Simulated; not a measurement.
# Ga_Al (site 2) (+1) in a 96-atom cell of Al3GaN4 (Pm), part 2 of 2

How does the lattice of Al3GaN4 (Pm) respond to Ga_Al (site 2) at charge +1, and which states lie at the filling edge? The model is a cell of 96 host atoms with 1 Al taken out and 1 Ga put in.

Plane-wave PAW DFT, PBEsol; relaxation and single points of a defect supercell at fixed charge in a uniform background.

So far: The structure; Relaxation, PBEsol.

**2. Relaxation, PBEsol (continued)**

Level of this step: plane-wave PAW DFT, PBEsol; relaxation of all atoms of a defect supercell at fixed charge in a uniform background.

The steps of the relaxation:

```csv
step,energy less that of the first step (eV),largest force component (eV/Å)
1,0.0000,2.2428
2,-1.7504,1.1407
3,-2.5205,0.0455
4,-2.5205,0.0454
5,-2.4523,0.3214
6,-2.5234,0.0209
7,-2.5239,0.0124
```

Relaxation step 5 was tried and not accepted.

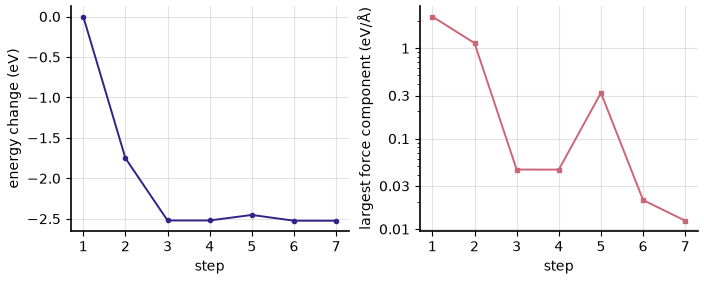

Energy and largest force along the relaxation.

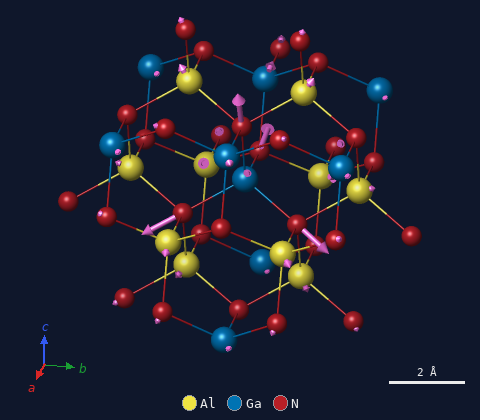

Displacements in the relaxation from the typed sites near the centre, exaggerated, the mean shift taken out; the longest in the cell stands for 0.05 Å.

The atoms that moved most (Å, from the sites as typed, ahead of the random displacement, the mean shift of all atoms taken out):

```csv
atom,dx,dy,dz,length
N48,-0.054,-0.001,0.003,0.054
N93,0.016,-0.001,0.041,0.044
N78,0.014,-0.036,-0.020,0.043
N94,0.014,0.033,-0.019,0.041
Al41,-0.011,0.010,-0.005,0.016
Al25,-0.013,-0.006,-0.005,0.015
Ga44,-0.013,0.002,0.006,0.015
Al90,0.001,0.006,0.010,0.012
```

The largest force component ends at 0.0124 eV/Å, within the tolerance of 0.02 eV/Å. The energy fell by 2.52 eV, counted from the randomly displaced start.

Neighbours of Ga91 at the end:

```csv
atom,distance (Å)
N93,1.942
N94,1.946
N78,1.948
N48,1.952
Al73,3.110
Ga92,3.110
Al25,3.110
Al41,3.111
Al89,3.114
Ga44,3.121
Al82,3.122
Al66,3.123
Al75,3.136
Al59,3.137
N96,3.145
Al74,3.154
```

**3. Single point**

Defect states can disperse in a cell of this size, so the energy is taken again at a 2×2×2 shifted mesh, on the relaxed structure. This run also reports how far each state near the gap is spread, and the spin density at the nuclei.

The sampling is now a 2×2×2 shifted mesh.

Contents of qp1_M1.point/input.yaml:

```yaml
crystal:
  checkpoint: "../qp1_M1.relax.run"
  host: checkpoint
total_charge: 1
basis:
  ecutwfc: 420
  xc_grid: 2
hamiltonian:
  xc: pbesol
kpoints:
  mp_grid: { grid: [2, 2, 2], shift: [0.5, 0.5, 0.5] }
magnetization:
  spin_polarized: true
  initial_magnetization: 1
  spin_locking: { lock_magnetization: hard }
scf:
  occupations: { method: fermi_dirac, width: 0.01 }
  max_iter: 100
output:
  forces: true
  eigenvalues: true
  charged_corrections:
    epsilon: [4.99, 4.79, 4.8]
    static_epsilon: [9.98, 8.63, 8.67]
    defect_position: [0.500544, 0.666667, 0.665846]
  eigenstates: { localisation: true }
  populations: true
  efg: {}
checkpoint:
  read: "../qp1_M1.relax.run"
  write: "../qp1_M1.point.run"
  compress: false
  write_wavefunctions: false
  write_every: 100000
```

Launch:

```bash
$ dft run input.yaml --threads 4 --pin off --max-ram 7536MiB --backend cpu --events-out ev --progress --plain --runs-dir out
```

Numbers of over 12 decimals in the logs are rounded to 6 here.

Output:

```text
[...]
crystal.checkpoint: the structure is that of <dir>, a `relax` run, at its step 7: its result, under pbesol at a charge of 1 e; 96 atoms read, 0 with a starting moment; crystal.structure_sha256 for this input is
[...]
Crystal: 96 atoms, lattice volume = 1026.364 Å³
Basis set: ecut = 420 eV, 20007 PW (Γ), exchange–correlation on 144×128×150 points (8 copies of the dense FFT grid, shifted against one another)
Bands: 353, of which v1, the nominal top of the filled ones, is band 257 counted from 1 (256 counted from 0)
Symmetry: 1 space group operations
[...]
k-points: 4 of 8 (time reversal used)
[...]
Stability of the state it starts from, as read at its close in the collinear treatment: not read negative (Ritz values of 1 − χ₀K, real part plus size of imaginary part, from 0.72 to 0.90, by its mixing steps under no symmetry); [...]
Starting moments: Σ|m| = 1 μB on 96 of 96 sites; this step starts from the density that it was given
[...]
iter 1 solved again at ethr=1.94e-6 eV; its pass at ethr=3.10e-3 eV (dr2=9.95e-3 eV) is discarded
SCF iter   1: F=—  HF=-85312.764820 eV  |F-HF|=—  |Δ(HF+E_count)|=         —  Δρ=1.63e-3 (↑5.50e-5 ↓1.63e-3)  dr2=9.75e-3  dr2_m=6.37e-3  M=1.000 μB ∫|m|=1.091 μB  β_m=0.30  ethr=1.94e-6  ⟨swp⟩=6.0  Hψ=18674  notcnv=0
[...]
spin=Collinear: Kerker preconditioning applied to the charge; magnetization (m = ρ↑ − ρ↓) channel mixes plain (no charge-response kernel on spin).
SCF iter   2: F=—  HF=-85312.765380 eV  |F-HF|=—  |Δ(HF+E_count)|=   5.59e-4  Δρ=1.21e-3 (↑5.75e-5 ↓1.21e-3)  dr2=5.48e-3  dr2_m=3.61e-3  M=1.000 μB ∫|m|=1.091 μB  β_m=0.65  ethr=1.90e-6  ⟨swp⟩=1.0  Hψ=2824  notcnv=0
[...]
SCF iter  10: F=-85312.766272 eV  HF=-85312.766272 eV  |F-HF|=2.39e-8  |Δ(HF+E_count)|=   2.48e-8  Δρ=3.71e-7 (↑3.58e-7 ↓3.71e-7)  dr2=2.85e-8  dr2_m=2.09e-10  M=1.000 μB ∫|m|=1.090 μB  ethr=1.95e-11  ⟨swp⟩=3.2  Hψ=7080  notcnv=0
SCF 1 converged in 10 iterations: F = -85312.766272 eV  dr2 = 2.85e-8
[...]
SCF converged after 10 iterations
[...]
Magnetization: 1.0000 μB (257.0000 up, 256.0000 down)
Absolute magnetization: 1.0929 μB (∫|ρ↑−ρ↓|, with the PAW one-centre terms)
[...]
Per-site moments (μB) at R_I (Å): [(0.000300708, 0.776290), (0.0001883, 0.781230), (9.385088577948544e-5, 0.782116), [... 93 left out ...]
Free energy (F): -85312.766272 eV
[...]
Internal energy: -85312.758036 eV  (E = F + TS)
E sigma→0 (E₀):  -85312.762154 eV
Entropy (-TS):   -0.008236 eV (-0.086 meV/atom)
Fermi energy:    7.592941 (↑ 9.772204, ↓ 7.588818) eV
[...]
--- Forces (eV/Å), atoms counted from 1 ---
  atom   1  Al    -0.02029247    -0.03443390     0.02575963
  atom   2  Al     0.00071005    -0.01853674     0.01771814
  [... 22 atoms left out ...]
  atom  25  Al    -0.01831235    -0.03929425     0.03900884
  [... 22 atoms left out ...]
  atom  48  N      0.00908751     0.04572326    -0.04586687
  [... 17 atoms left out ...]
  atom  66  Al    -0.01256023    -0.00898164     0.01920083
  [... 6 atoms left out ...]
  atom  73  Al    -0.01547474    -0.05459462     0.05067519
  [... 4 atoms left out ...]
  atom  78  N      0.02515688     0.01710346    -0.01189812
  [... 10 atoms left out ...]
  atom  89  Al    -0.01318676    -0.04207231     0.04021136
  [... 1 atom left out ...]
  atom  91  Ga    -0.01726248    -0.01364456     0.00325954
  atom  92  Ga    -0.00701023    -0.05824838     0.04050809
  atom  93  N      0.01667331     0.02181554    -0.01450535
  atom  94  N      0.02274480     0.02555250    -0.01213571
  [... 2 atoms left out ...]
  max |Σ_I F_I| component: 1.57e-4 eV/Å
--- PAW observables at the nuclei: V_zz in 10²¹ V/m², potentials from the cell's mean, atoms counted from 1 ---
  [... 48 lines on atoms farther from the defect left out ...]
  atom  25  Al V_zz =    +0.386661   η = 0.6157   by run symmetry: allowed
            electrostatic potential = -1232.054656 V   contact ρ = 10040.187060 e/Å³   contact ρ_s (e/Å³): all electrons -0.026388, valence -0.025875
  [... 44 lines on atoms farther from the defect left out ...]
  atom  48  N  V_zz =    +1.852875   η = 0.9980   by run symmetry: allowed
[...]
atom  66  Al V_zz =    +0.417518   η = 0.4346   by run symmetry: allowed
[...]
atom  73  Al V_zz =    +0.334378   η = 0.3010   by run symmetry: allowed
[...]
atom  78  N  V_zz =    +1.960325   η = 0.0425   by run symmetry: allowed
[...]
atom  89  Al V_zz =    +0.313793   η = 0.6254   by run symmetry: allowed
[...]
atom  91  Ga V_zz =    +0.807121   η = 0.4022   by run symmetry: allowed
[...]
atom  92  Ga V_zz =    -0.717803   η = 0.9834   by run symmetry: allowed
[...]
atom  93  N  V_zz =    -1.804352   η = 0.7272   by run symmetry: allowed
[...]
atom  94  N  V_zz =    +1.959157   η = 0.0409   by run symmetry: allowed
[...]
F Makov-Payne    = n/a  (the rows are of the electrons' constant alone; dft place-levels tells what screens the charge)
[...]
--- Band table (eV; the first three rows and the last of 8) ---
[...]
[... further k-points left out ...]
--- Löwdin populations: 96 sites ---
  site symbol       q [e]    m [muB]
     0     Al      1.9076    -0.0022
     1     Al      1.9049    -0.0020
  [... 22 atoms left out ...]
    24     Al      1.9030    -0.0025
  [... 22 atoms left out ...]
    47      N      5.8525     0.0293
  [... 17 atoms left out ...]
    65     Al      1.9005    -0.0022
  [... 6 atoms left out ...]
    72     Al      1.9028    -0.0026
  [... 4 atoms left out ...]
    77      N      5.9235     0.0188
  [... 10 atoms left out ...]
    88     Al      1.9029    -0.0026
  [... 1 atom left out ...]
    90     Ga     12.2685    -0.0017
    91     Ga     12.2653    -0.0017
    92      N      5.8506     0.0252
    93      N      5.9231     0.0187
  [... 2 atoms left out ...]
  spilling = 0.005244 (of n_electrons = 513.000000)
```

The job ended after 6 min (4 threads of Arm Neoverse V1, shared host; peak memory 4.7 GiB; 24 min of CPU time).

Reading the cycles: dr2 is the Hartree energy of the density residual (eV), the measure of convergence; HF is the Harris–Foulkes estimate of the energy, which meets the free energy F at convergence.

Under PBEsol at a 2×2×2 shifted mesh the largest force component on this structure is 0.06 eV/Å.

From eigenstates.tsv, first k-point; energies on the run's zero. The participation number counts the atoms that a state is spread over, of 96; bands count from 0.

```csv
spin,band,energy (eV),occupation,participation,largest share on,share
down,250,7.256,1.00,62.6,N55,0.03
down,251,7.342,1.00,52.4,N79,0.04
down,252,7.353,1.00,57.1,N71,0.03
down,253,7.387,1.00,46.7,N15,0.04
down,254,7.420,1.00,60.0,N93,0.03
down,255,7.583,0.65,60.1,N48,0.03
down,256,7.606,0.16,56.5,N79,0.03
down,257,11.982,0.00,85.8,N47,0.02
down,258,12.466,0.00,87.8,Ga91,0.02
down,259,12.767,0.00,88.8,Ga68,0.02
down,260,12.913,0.00,94.0,Ga91,0.01
up,251,7.309,1.00,49.9,N87,0.04
up,252,7.327,1.00,62.8,N48,0.02
up,253,7.350,1.00,47.8,N23,0.03
up,254,7.396,1.00,60.7,N93,0.03
up,255,7.552,1.00,59.6,N48,0.03
up,256,7.572,1.00,58.2,N79,0.03
up,257,11.967,0.00,85.8,N47,0.02
up,258,12.463,0.00,87.8,Ga91,0.02
up,259,12.760,0.00,88.4,Ga68,0.02
up,260,12.908,0.00,93.9,Ga91,0.01
up,261,12.983,0.00,79.7,Ga91,0.03
```

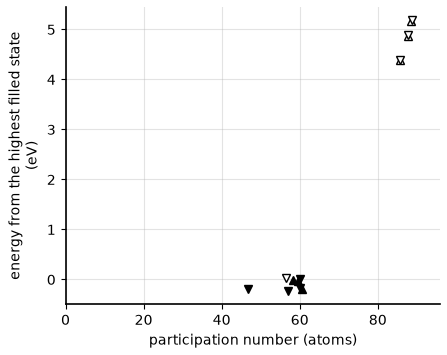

States next to the filling edge at the first k-point: energy against spread. Filled marks are occupied, open marks empty; triangles up and down are the spins.

Löwdin populations of the atoms near the centre, and their excess over far atoms of the same element, which can also hold differences between inequivalent host sites (the log counts sites from 0):

```csv
atom,distance from the centre (Å),electrons,excess
Ga91,0.01,12.269,-0.002
N78,1.94,5.923,-0.004
N93,1.94,5.851,-0.077
N94,1.94,5.923,-0.004
N48,1.96,5.853,-0.075
Al73,3.10,1.903,-0.006
Ga92,3.11,12.265,-0.005
Al89,3.11,1.903,-0.006
```

The atoms' spheres hold 0.81 of the 1 μB, none over 0.03 μB.

Contact couplings A = (2/3) μ0 ge μB gN μN ρs / (2S h), for each element's most abundant magnetic isotope:

```csv
atom,isotope,distance from the centre (Å),contact spin density (e/Å³),A (MHz)
Ga92,69Ga,3.11,-0.138,-22.0
Ga44,69Ga,3.13,-0.134,-21.3
Ga76,69Ga,4.40,-0.131,-20.8
Ga60,69Ga,4.41,-0.130,-20.7
Ga28,69Ga,4.41,-0.123,-19.6
Ga12,69Ga,4.42,-0.123,-19.6
Ga52,69Ga,5.40,-0.123,-19.5
Ga68,69Ga,5.39,-0.122,-19.5
Ga84,69Ga,4.39,-0.122,-19.5
Ga36,69Ga,4.40,-0.118,-18.7
```

From the caveats of place-levels on the PBEsol run of this state at a 2×2×2 shifted mesh, each cut to its opening words:

- charge +1 (1 μB): it parts from the run at its places by a charge that spreads by about 4.1 Å along one vector (1.6 Å or more is wide), by its potential at epsilon [4.99, 4.79, [...]
- charge +1 (1 μB): a band-filling correction moves a carrier to the host's band edge, which changes its energy by -0.265 eV

**4. What came out**

```yaml
charge: +1
total_moment: 1.00 μB, locked in the input
energy_gained_in_the_first_finished_relaxation_of_this_state_as_set_up: 2.52 eV, from the randomly displaced start
largest_displacement_from_the_ideal_sites: 0.05 Å
neighbours_of_ga91: N 1.94, N 1.95, N 1.95, N 1.95, Al 3.11, Ga 3.11, Al 3.11, Al 3.11, Al 3.11, Ga 3.12, Al 3.12, Al 3.12, Al 3.14, Al 3.14 Å
move_of_ga91_off_its_site: 0.01 Å
states_at_the_filling_edge: filled in part
```

**Reading.** At charge +1 the cell relaxes by 2.52 eV from its start (a figure that depends in part on that start) in its first finished relaxation; after the last one (PBEsol) atoms stand up to 0.05 Å from the ideal sites. place-levels (PBEsol) holds charge +1 at 1 μB, and puts (+1/0) at 0.00 eV (with band filling) above the valence top, with a gap of 3.48 eV. The energy fell by 2.524 eV from the randomly displaced start; against the sites as typed, N48 ends farthest off, by 0.05 Å, once the mean shift is taken out. Against a neutral run at the same places, place-levels reads the difference in charge as wide (4.08 Å where it is widest against the cell, wide from 1.63 Å); the carrier so read can be that of either run. Under PBEsol at a 2×2×2 shifted mesh, some levels at the filling edge are filled in part, under a smearing of 0.01 eV. Under PBEsol at a 2×2×2 shifted mesh, the place-levels run that reads this state adds a band-filling term of -0.26 eV, which it does where it finds carriers beyond a band edge of the host. Under PBEsol the spin or a carrier reads as spread out; as far as it is, those hyperfine couplings shrink as the cell grows and aren't those of a centre alone. Limits: PBEsol makes the gap too small and tends to spread out bound carriers.

[Logs are printed without paths, hosts, clocks, repeated set-up lines and the standing remarks that a program may print on its own settings, such as how far it seeks lower states.]

[Hosts, paths, dates, database ids (printed as entryN), source tags and the programs' standing remarks are cut or masked in the printed files.]

[A defect's name tells the site on which it was built; relaxed atoms can leave that site.]

[For some hosts the program warned that the k-mesh of the response run may be too coarse for force constants and the static dielectric constant; such warnings are not shown here.]
